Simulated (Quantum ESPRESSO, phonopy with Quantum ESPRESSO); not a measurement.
# Grüneisen parameters and expansion of KBr (Fm-3m), part 5 of 8

Aim: how the vibrations of KBr shift with volume, and the expansion that follows.

Measurements to reproduce:
- volume expansion coefficient 116.1 1e-6/K and heat capacity C_P per formula unit 52.3 J/mol/K near room temperature (given in “High-Throughput Prediction of Finite-Temperature Properties using the Quasi-Harmonic Approximation”, 2016, arXiv:1603.06924)
- volume expansion coefficient 117.6 1e-6/K near room temperature (given in “Descriptors for thermal expansion in solids”, 2017, arXiv:1701.03966)

Quantum ESPRESSO 7.5; DFT PBE, scalar-relativistic, plane waves, GBRV ultrasoft pseudopotentials.

So far. Step 4 (Self-consistent run): On a basis chosen for the relaxed cell the pressure is 0.025 GPa, small enough for phonons. Step 5 (Zone-centre response): The Born charges sum to zero within 0.013 e; the rest is removed before use. Acoustic frequencies in this log differ from zero by the error of the sum rule, which ph.x does not impose.

## 6. Forces on a displaced cell

System of this step: KBr. It takes space group Imm2 (No. 44, orthorhombic). The conventional cell has a = 9.357 Å, b = 13.233 Å, c = 9.357 Å, α = 90.00°, β = 90.00°, γ = 90.00°. Nearest to K lie 6 Br at 3.31 Å. K has 6 Br at 3.31 Å nearest. Nearest to K lie 6 Br at 3.31 to 3.32 Å. Nearest to K lie 6 Br at 3.29 to 3.31 Å. Br has 6 K at 3.29 to 3.32 Å nearest. Nearest to Br lie 6 K at 3.31 Å. Farther neighbours and most contacts between anions are not listed.

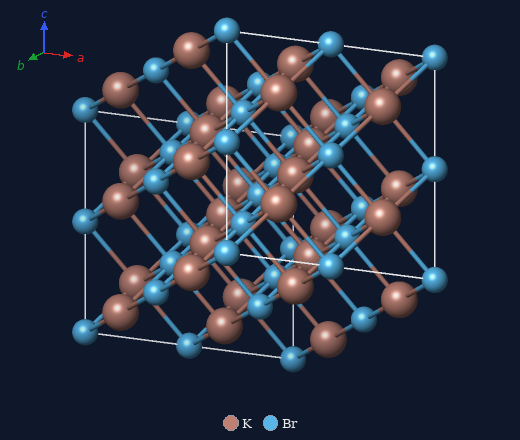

The cell of this step (potassium pink, bromine blue). Some periodic images of atoms are drawn too.

File disp-00002.in:

```
&CONTROL
  calculation = 'scf'
  prefix      = 'x'
  outdir      = './tmp'
  pseudo_dir  = './pseudo'
  tprnfor     = .true.
  disk_io     = 'none'
/
&SYSTEM
  ibrav       = 0
  nat         = 16
  ntyp        = 2
  ecutwfc     = 40.0
  ecutrho     = 240.0
  occupations = 'fixed'
  nbnd        = 66
/
&ELECTRONS
  conv_thr         = 1.0d-11
  mixing_beta      = 0.7
  electron_maxstep = 100
/
ATOMIC_SPECIES
 K      39.0983  K.upf
 Br     79.9040  Br.upf
CELL_PARAMETERS angstrom
     0.000000000    6.616548450    6.616548450
     6.616548450    0.000000000    6.616548450
     6.616548450    6.616548450    0.000000000
ATOMIC_POSITIONS crystal
 K      0.000000000   0.000000000   0.000000000
 K      0.500000000   0.000000000   0.000000000
 K      0.000000000   0.500000000   0.000000000
 K      0.500000000   0.500000000   0.000000000
 K      0.000000000   0.000000000   0.500000000
 K      0.500000000   0.000000000   0.500000000
 K      0.000000000   0.500000000   0.500000000
 K      0.500000000   0.500000000   0.500000000
 Br     0.252137389   0.250000000   0.250000000
 Br     0.750000000   0.250000000   0.250000000
 Br     0.250000000   0.750000000   0.250000000
 Br     0.750000000   0.750000000   0.250000000
 Br     0.250000000   0.250000000   0.750000000
 Br     0.750000000   0.250000000   0.750000000
 Br     0.250000000   0.750000000   0.750000000
 Br     0.750000000   0.750000000   0.750000000
K_POINTS automatic
 2 2 2 0 0 0
```

On the command line:

```sh
$ OMP_NUM_THREADS=1 mpirun -n 2 pw.x -nk 2 -in disp-00002.in > disp-00002.out
```

Log:

```text
[banner, memory and clock lines left out]
Program PWSCF v.7.5

     Message from routine setup:
     using ibrav=0 with symmetry is DISCOURAGED, use correct ibrav instead

     G-vector sticks info

     bravais-lattice index     =            0
     lattice parameter (alat)  =      17.6826  a.u.
     unit-cell volume          =    3909.4988 (a.u.)^3
     number of atoms/cell      =           16
     number of atomic types    =            2
     number of electrons       =       128.00
     number of Kohn-Sham states=           66
     kinetic-energy cutoff     =      40.0000  Ry
     charge density cutoff     =     240.0000  Ry
     scf convergence threshold =      1.0E-11
     mixing beta               =       0.7000
     number of iterations used =            8  plain     mixing
     Exchange-correlation=  SLA  PW   PBX  PBC
                           (   1   4   3   4   0   0   0)

     celldm(1)=  17.682569  celldm(2)=   0.000000  celldm(3)=   0.000000
     celldm(4)=   0.000000  celldm(5)=   0.000000  celldm(6)=   0.000000

     crystal axes: (cart. coord. in units of alat)
               a(1) = (   0.000000   0.707107   0.707107 )
               a(2) = (   0.707107   0.000000   0.707107 )
               a(3) = (   0.707107   0.707107   0.000000 )

     reciprocal axes: (cart. coord. in units 2 pi/alat)
               b(1) = ( -0.707107  0.707107  0.707107 )
               b(2) = (  0.707107 -0.707107  0.707107 )
               b(3) = (  0.707107  0.707107 -0.707107 )

     PseudoPot. # 1 for K  read from file:
     ./pseudo/K.upf
     Pseudo is Ultrasoft + core correction, Zval =  9.0
     Using radial grid of  841 points,  6 beta functions with:
                l(1) =   0
                l(2) =   0
                l(3) =   1
                l(4) =   1
                l(5) =   2
                l(6) =   2
     Q(r) pseudized with  6 coefficients,  rinner =    1.500   1.500   1.500
                                                       1.500   1.500

     PseudoPot. # 2 for Br read from file:
     ./pseudo/Br.upf
     Pseudo is Ultrasoft + core correction, Zval =  7.0
     Using radial grid of  879 points,  6 beta functions with:
                l(1) =   0
                l(2) =   0
                l(3) =   1
                l(4) =   1
                l(5) =   2
                l(6) =   2
     Q(r) pseudized with  8 coefficients,  rinner =    1.100   1.100   1.100
                                                       1.100   1.100

     atomic species   valence    mass     pseudopotential
     K                 9.00    39.09830     K ( 1.00)
     Br                7.00    79.90400     Br( 1.00)

      4 Sym. Ops. (no inversion) found ( 2 have fractional translation)

   Cartesian axes

     site n.     atom                  positions (alat units)
         1        K      tau(   1) = (   0.0000000   0.0000000   0.0000000  )
         2        K      tau(   2) = (   0.0000000   0.3535534   0.3535534  )
         3        K      tau(   3) = (   0.3535534   0.0000000   0.3535534  )
         4        K      tau(   4) = (   0.3535534   0.3535534   0.7071068  )
         5        K      tau(   5) = (   0.3535534   0.3535534   0.0000000  )
         6        K      tau(   6) = (   0.3535534   0.7071068   0.3535534  )
         7        K      tau(   7) = (   0.7071068   0.3535534   0.3535534  )
         8        K      tau(   8) = (   0.7071068   0.7071068   0.7071068  )
         9        Br     tau(   9) = (   0.3535534   0.3550648   0.3550648  )
        10        Br     tau(  10) = (   0.3535534   0.7071068   0.7071068  )
        11        Br     tau(  11) = (   0.7071068   0.3535534   0.7071068  )
        12        Br     tau(  12) = (   0.7071068   0.7071068   1.0606602  )
        13        Br     tau(  13) = (   0.7071068   0.7071068   0.3535534  )
        14        Br     tau(  14) = (   0.7071068   1.0606602   0.7071068  )
        15        Br     tau(  15) = (   1.0606602   0.7071068   0.7071068  )
        16        Br     tau(  16) = (   1.0606602   1.0606602   1.0606602  )

     number of k points=     5
                       cart. coord. in units 2pi/alat
        k(    1) = (   0.0000000   0.0000000   0.0000000), wk =   0.2500000
        k(    2) = (  -0.3535534  -0.3535534   0.3535534), wk =   0.5000000
        k(    3) = (  -0.7071068   0.0000000   0.0000000), wk =   0.2500000
        k(    4) = (  -0.3535534  -0.3535534  -0.3535534), wk =   0.5000000
        k(    5) = (   0.0000000  -0.7071068   0.0000000), wk =   0.5000000

     Dense  grid:   245729 G-vectors     FFT dimensions: (  90,  90,  90)

     Smooth grid:   133763 G-vectors     FFT dimensions: (  72,  72,  72)

     Check: negative core charge=   -0.000001

     Initial potential from superposition of free atoms

     starting charge     123.9725, renormalised to     128.0000
     Starting wfcs are   96 randomized atomic wfcs

     per-process dynamical memory:   255.4 Mb

     Self-consistent Calculation

     iteration #  1     ecut=    40.00 Ry     beta= 0.70
     Davidson diagonalization with overlap
     ethr =  1.00E-02,  avg # of iterations =  2.0

     Threshold (ethr) on eigenvalues was too large:
     Diagonalizing with lowered threshold

     Davidson diagonalization with overlap
     ethr =  6.14E-04,  avg # of iterations =  4.0

     total energy              =    -832.50504290 Ry
     estimated scf accuracy    <       0.70255715 Ry

     iteration #  2     ecut=    40.00 Ry     beta= 0.70
     Davidson diagonalization with overlap
     ethr =  5.49E-04,  avg # of iterations =  4.0

     total energy              =    -832.73891489 Ry
     estimated scf accuracy    <       0.05900996 Ry

     iteration #  3     ecut=    40.00 Ry     beta= 0.70
     Davidson diagonalization with overlap
     ethr =  4.61E-05,  avg # of iterations =  5.4

     total energy              =    -832.75400676 Ry
     estimated scf accuracy    <       0.00952731 Ry

     iteration #  4     ecut=    40.00 Ry     beta= 0.70
     Davidson diagonalization with overlap
     ethr =  7.44E-06,  avg # of iterations =  6.4

     total energy              =    -832.75901250 Ry
     estimated scf accuracy    <       0.00507270 Ry

     iteration #  5     ecut=    40.00 Ry     beta= 0.70
     Davidson diagonalization with overlap
     ethr =  3.96E-06,  avg # of iterations =  1.8

     total energy              =    -832.75795283 Ry
     estimated scf accuracy    <       0.00172876 Ry

     iteration #  6     ecut=    40.00 Ry     beta= 0.70
     Davidson diagonalization with overlap
     ethr =  1.35E-06,  avg # of iterations =  5.0

     total energy              =    -832.75892636 Ry
     estimated scf accuracy    <       0.00103717 Ry

     iteration #  7     ecut=    40.00 Ry     beta= 0.70
     Davidson diagonalization with overlap
     ethr =  8.10E-07,  avg # of iterations =  1.6

     total energy              =    -832.75883951 Ry
     estimated scf accuracy    <       0.00029269 Ry

     iteration #  8     ecut=    40.00 Ry     beta= 0.70
     Davidson diagonalization with overlap
     ethr =  2.29E-07,  avg # of iterations =  4.0

     total energy              =    -832.75894173 Ry
     estimated scf accuracy    <       0.00000042 Ry

     iteration #  9     ecut=    40.00 Ry     beta= 0.70
     Davidson diagonalization with overlap
     ethr =  3.26E-10,  avg # of iterations = 14.0

     total energy              =    -832.75895129 Ry
     estimated scf accuracy    <       0.00000136 Ry

     iteration # 10     ecut=    40.00 Ry     beta= 0.70
     Davidson diagonalization with overlap
     ethr =  3.26E-10,  avg # of iterations =  4.0

     total energy              =    -832.75895190 Ry
     estimated scf accuracy    <       0.00000009 Ry

     iteration # 11     ecut=    40.00 Ry     beta= 0.70
     Davidson diagonalization with overlap
     ethr =  7.13E-11,  avg # of iterations =  5.0

     total energy              =    -832.75895159 Ry
     estimated scf accuracy    <       0.00000096 Ry

     iteration # 12     ecut=    40.00 Ry     beta= 0.70
     Davidson diagonalization with overlap
     ethr =  7.13E-11,  avg # of iterations =  5.2

     total energy              =    -832.75895166 Ry
     estimated scf accuracy    <       0.00000008 Ry

     iteration # 13     ecut=    40.00 Ry     beta= 0.70
     Davidson diagonalization with overlap
     ethr =  6.14E-11,  avg # of iterations =  2.0

     total energy              =    -832.75895166 Ry
     estimated scf accuracy    <          9.2E-09 Ry

     iteration # 14     ecut=    40.00 Ry     beta= 0.70
     Davidson diagonalization with overlap
     ethr =  7.22E-12,  avg # of iterations =  4.0

     total energy              =    -832.75895167 Ry
     estimated scf accuracy    <          1.5E-09 Ry

     iteration # 15     ecut=    40.00 Ry     beta= 0.70
     Davidson diagonalization with overlap
     ethr =  1.18E-12,  avg # of iterations =  3.6

     total energy              =    -832.75895167 Ry
     estimated scf accuracy    <          9.2E-10 Ry

     iteration # 16     ecut=    40.00 Ry     beta= 0.70
     Davidson diagonalization with overlap
     ethr =  7.21E-13,  avg # of iterations =  4.0

     End of self-consistent calculation

          k = 0.0000 0.0000 0.0000 ( 16625 PWs)   bands (ev):

   -26.7607 -26.7580 -26.7532 -26.7517 -26.7516 -26.7501 -26.7448 -26.7437
   -11.4125 -11.4124 -11.4124 -11.4124 -11.2368 -11.1414 -11.1414 -11.1414
   -10.3143 -10.3142 -10.3142 -10.2616 -10.2615 -10.2614 -10.2610 -10.2610
   -10.2607 -10.2331 -10.2327 -10.2318 -10.2307 -10.2307 -10.2303 -10.2297
   -10.2297 -10.2247 -10.2237 -10.2227  -9.9803  -9.9803  -9.9803  -9.9801
    -0.1161  -0.1161  -0.1161  -0.1161   0.2425   0.2425   0.2425   0.7197
     0.7197   0.7197   0.7197   0.7197   0.7197   0.7197   0.7198   0.7643
     0.7643   0.7643   0.7644   0.7644   0.7644   1.0468   1.0468   1.0468
     5.4606   7.6198

          k =-0.3536-0.3536 0.3536 ( 16722 PWs)   bands (ev):

   -26.7591 -26.7591 -26.7525 -26.7525 -26.7509 -26.7509 -26.7444 -26.7444
   -11.3330 -11.3330 -11.2945 -11.2943 -11.2940 -11.2940 -11.2938 -11.2936
   -10.2682 -10.2681 -10.2647 -10.2646 -10.2612 -10.2610 -10.2483 -10.2483
   -10.2469 -10.2469 -10.2440 -10.2440 -10.2283 -10.2282 -10.2276 -10.2276
   -10.1132 -10.1132 -10.1120 -10.1118 -10.1111 -10.1109 -10.0952 -10.0951
     0.1726   0.1730   0.1735   0.1736   0.1741   0.1745   0.3847   0.3847
     0.5874   0.5905   0.5906   0.5906   0.5907   0.5939   0.7410   0.7410
     0.7418   0.7418   0.7425   0.7425   0.8767   0.8767   0.8768   0.8768
     6.7065   6.7066

          k =-0.7071 0.0000 0.0000 ( 16750 PWs)   bands (ev):

[...]
6.9202   6.9203

          k =-0.3536-0.3536-0.3536 ( 16722 PWs)   bands (ev):

[...]
6.7053   6.7078

          k = 0.0000-0.7071 0.0000 ( 16750 PWs)   bands (ev):

   -26.7590 -26.7590 -26.7518 -26.7517 -26.7517 -26.7517 -26.7444 -26.7444
   -11.3416 -11.3412 -11.3412 -11.3408 -11.2843 -11.2835 -11.2370 -11.2369
   -10.2878 -10.2878 -10.2877 -10.2877 -10.2654 -10.2652 -10.2650 -10.2649
   -10.2441 -10.2440 -10.2439 -10.2439 -10.2303 -10.2303 -10.2302 -10.2302
   -10.1401 -10.1397 -10.1313 -10.1312 -10.0534 -10.0533 -10.0533 -10.0531
     0.1443   0.1446   0.1450   0.1453   0.3500   0.3508   0.4652   0.4652
     0.4677   0.4677   0.5179   0.5180   0.6471   0.6491   0.6492   0.6513
     0.7308   0.7315   0.7315   0.7322   0.8860   0.8860   0.8875   0.8875
     6.9198   6.9208

     highest occupied, lowest unoccupied level (ev):     1.0468    5.4606

!    total energy              =    -832.75895167 Ry
     estimated scf accuracy    <          5.0E-13 Ry

     The total energy is the sum of the following terms:
     one-electron contribution =    -237.52597694 Ry
     hartree contribution      =     156.24072130 Ry
     xc contribution           =    -282.26845173 Ry
     ewald contribution        =    -469.20524430 Ry

     convergence has been achieved in  16 iterations

     Forces acting on atoms (cartesian axes, Ry/au):

     atom    1 type  1   force =     0.00000019   -0.00001277   -0.00001277
     atom    2 type  1   force =     0.00000064    0.00002604    0.00002604
     atom    3 type  1   force =     0.00000000    0.00027566    0.00002727
     atom    4 type  1   force =     0.00000000    0.00002486    0.00029871
     atom    5 type  1   force =    -0.00000000    0.00002727    0.00027566
     atom    6 type  1   force =    -0.00000000    0.00029871    0.00002486
     atom    7 type  1   force =    -0.00000064    0.00002604    0.00002604
     atom    8 type  1   force =    -0.00000019   -0.00001277   -0.00001277
     atom    9 type  2   force =    -0.00000000   -0.00091370   -0.00091370
     atom   10 type  2   force =    -0.00000000    0.00016376    0.00016376
     atom   11 type  2   force =     0.00010274   -0.00001938    0.00006104
     atom   12 type  2   force =    -0.00010274    0.00006104   -0.00001938
     atom   13 type  2   force =     0.00010274    0.00006104   -0.00001938
     atom   14 type  2   force =    -0.00010274   -0.00001938    0.00006104
     atom   15 type  2   force =     0.00000000   -0.00004172   -0.00004172
     atom   16 type  2   force =    -0.00000000    0.00005530    0.00005530

     Total force =     0.001459     Total SCF correction =     0.000001
     Message from routine punch:
     Nothing written, as per user request (disk_io='none')
```

It took 3.6 min on 2 MPI ranks of Arm Neoverse V2, shared host.

At this level the gap is 4.41 eV on the k-mesh of the self-consistent run, which can miss the band edges.

## 7. A displaced supercell

One atom (for the harmonic constants) or a pair of atoms (for the cubic ones) is moved by a few hundredths of an ångström; the forces on all atoms give a column of force constants. The threshold is tight because the forces are small.

disp-00001.in, as its differences from disp-00002.in of step 6:

```diff
@@ -30,3 +30,3 @@
 ATOMIC_POSITIONS crystal
- K      0.000000000   0.000000000   0.000000000
+ K      0.002137389   0.000000000   0.000000000
  K      0.500000000   0.000000000   0.000000000
@@ -38,3 +38,3 @@
  K      0.500000000   0.500000000   0.500000000
- Br     0.252137389   0.250000000   0.250000000
+ Br     0.250000000   0.250000000   0.250000000
  Br     0.750000000   0.250000000   0.250000000
```

On the command line:

```sh
$ OMP_NUM_THREADS=1 mpirun -n 2 pw.x -nk 2 -in disp-00001.in > disp-00001.out
```

Log:

```text
[banner, memory and clock lines left out]
Program PWSCF v.7.5

     Message from routine setup:
     using ibrav=0 with symmetry is DISCOURAGED, use correct ibrav instead

     G-vector sticks info

     bravais-lattice index     =            0
     lattice parameter (alat)  =      17.6826  a.u.
     unit-cell volume          =    3909.4988 (a.u.)^3
     number of atoms/cell      =           16
     number of atomic types    =            2
     number of electrons       =       128.00
[...]
atom    1 type  1   force =    -0.00000000   -0.00090661   -0.00090661
     atom    2 type  1   force =     0.00000000    0.00019324    0.00019324
     atom    3 type  1   force =     0.00014528   -0.00001542    0.00004786
[...]
atom   15 type  2   force =     0.00000149    0.00002607    0.00002607
     atom   16 type  2   force =     0.00000033   -0.00001312   -0.00001312

     Total force =     0.001478     Total SCF correction =     0.000000
     Message from routine punch:
     Nothing written, as per user request (disk_io='none')
[key lines of the parts left out:]
!    total energy              =    -832.75895186 Ry
convergence has been achieved in  17 iterations
```

It took 3.9 min on 2 MPI ranks.

## 8. Lattice dynamics at this volume, V/V0 1

This step: DFT PBE, scalar-relativistic, plane waves, GBRV ultrasoft pseudopotentials (phonopy with Quantum ESPRESSO 4.10.0 / 7.5).

Wall time 3.9 min (4 threads).

This step gave:

```
point group                              : m-3m
highest frequency                        : 158.4 cm⁻¹
Debye temperature from the second moment : 175 K
lowest frequency on the path             : 0 cm⁻¹
zero-point energy                        : 0.0329 eV/cell
Γ frequencies                            : 0, 0, 0, 110.8, 110.8, 110.8 cm⁻¹ (negative: imaginary)
```

Phonopy, LO-TO term from ph.x's tensors. Phonon branches along the path, in cm⁻¹:

| point | branch 1 | branch 2 | branch 3 | branch 4 | branch 5 | branch 6 |
| --- | --- | --- | --- | --- | --- | --- |
| Γ | 0 | 0 | 0 | 111 | 111 | 158 |
| X | 41 | 41 | 72 | 115 | 115 | 122 |
| U | 52 | 65 | 69 | 108 | 118 | 122 |
| jump to K | 52 | 65 | 69 | 108 | 118 | 122 |
| Γ | 0 | 0 | 0 | 111 | 111 | 158 |
| L | 69 | 69 | 92 | 95 | 95 | 142 |
| W | 58 | 58 | 73 | 104 | 120 | 120 |
| X | 41 | 41 | 72 | 115 | 115 | 122 |

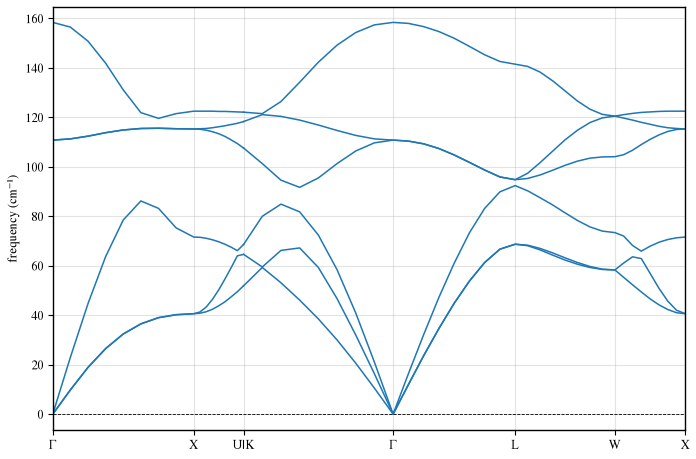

Phonon branches along the path.

Harmonic. Thermo, by row:

| T (K) | F_vib (meV/atom) | S (J/mol-atom/K) | C_V (J/mol-atom/K) |
| --- | --- | --- | --- |
| 0 | 16.45 | 0 | 0 |
| 50 | 14.75 | 9.619 | 15 |
| 100 | 6.22 | 22.58 | 21.58 |
| 150 | -7.98 | 31.73 | 23.34 |
| 200 | -26.27 | 38.55 | 24.02 |
| 250 | -47.69 | 43.95 | 24.34 |
| 300 | -71.65 | 48.4 | 24.52 |
| 350 | -97.74 | 52.19 | 24.63 |
| 400 | -125.7 | 55.48 | 24.7 |
| 450 | -155.2 | 58.4 | 24.75 |
| 500 | -186.1 | 61.01 | 24.79 |
| 550 | -218.4 | 63.37 | 24.81 |
| 600 | -251.8 | 65.53 | 24.83 |
| 650 | -286.2 | 67.52 | 24.85 |
| 700 | -321.7 | 69.36 | 24.86 |
| 750 | -358.1 | 71.08 | 24.87 |
| 800 | -395.4 | 72.68 | 24.88 |
| 850 | -433.4 | 74.19 | 24.89 |
| 900 | -472.2 | 75.61 | 24.89 |
| 950 | -511.8 | 76.96 | 24.9 |
| 1000 | -552 | 78.24 | 24.9 |

The modes has structure finer than the step of the table below, so its rows give means over 10 cm⁻¹, whole bins alone (the curve runs from -10 to 173 cm⁻¹). Peaks (cm⁻¹: height): Br 65.8: 0.0772, 80.8: 0.0551, 114.1: 0.0269; K 52.0: 0.0145, 115.2: 0.0760.

Phonopy on the run's constants, 15x15x15 mesh, Gaussian sigma 2.0 cm⁻¹. The modes by wavenumber; means over each step; values in 1/cm⁻¹/cell:

| wavenumber (cm⁻¹) | Br | K |
| --- | --- | --- |
| 0 | 6.0e-5 | 2.9e-5 |
| 10 | 6.8e-4 | 3.2e-4 |
| 20 | 0.00285 | 0.00131 |
| 30 | 0.00807 | 0.00344 |
| 40 | 0.0249 | 0.00972 |
| 50 | 0.0410 | 0.0138 |
| 60 | 0.0576 | 0.0130 |
| 70 | 0.0529 | 0.00734 |
| 80 | 0.0459 | 0.00711 |
| 90 | 0.00973 | 0.00924 |
| 100 | 0.0111 | 0.0495 |
| 110 | 0.0214 | 0.0642 |
| 120 | 0.0151 | 0.0571 |
| 130 | 0.00295 | 0.0321 |
| 140 | 0.00284 | 0.0223 |
| 150 | 0.00260 | 0.00849 |
| 160 | 4.8e-4 | 0.00110 |

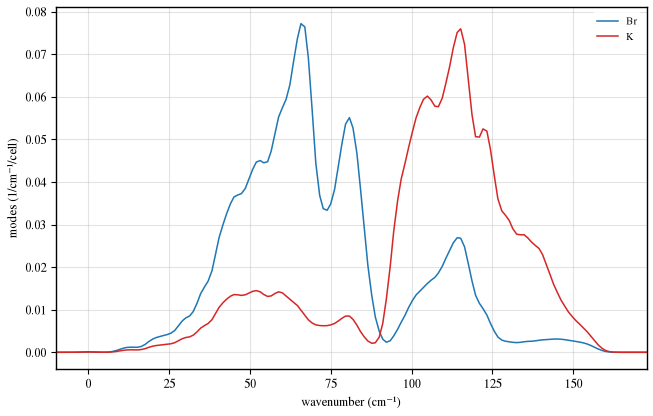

Modes against wavenumber.

No LO-TO term. The modes at Γ (shares of kinetic energy by element, %):

| mode | frequency (cm⁻¹) | symmetry | K % | Br % |
| --- | --- | --- | --- | --- |
| 1 | 0.0 | T1u | 33 | 67 |
| 2 | 0.0 | T1u | 33 | 67 |
| 3 | 0.0 | T1u | 33 | 67 |
| 4 | 110.8 | T1u | 67 | 33 |
| 5 | 110.8 | T1u | 67 | 33 |
| 6 | 110.8 | T1u | 67 | 33 |

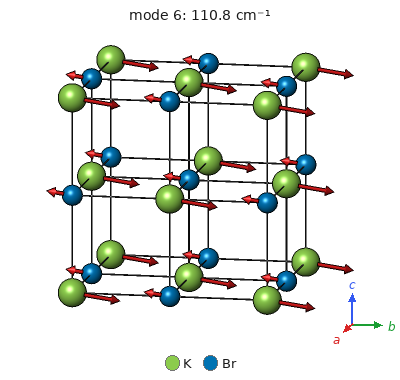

Displacement patterns of mode 6 at Γ; arrows are exaggerated. Some periodic images of atoms are drawn too.

No mode is imaginary beyond numerical noise along the path.

The time given is that of the 2 pw.x runs on displaced cells behind this step.

The supercell is 7.6 Å across at its narrowest and was not tested against a larger one: only its own wavevectors are exact, and acoustic branches between them, with the entropy at low temperature, can be off.

(Part 5 of 8 ends here.)

[Logs are printed without paths, hosts, clocks, repeated set-up lines and the standing remarks that a program may print on its own settings, such as how far it seeks lower states.]

[Hosts, paths, dates, database ids (printed as entryN), source tags and the programs' standing remarks are cut or masked in the printed files.]

[A step with changed settings may run another functional than the one named; its input shows which.]

[Of the runs on displaced cells, only some may be shown.]
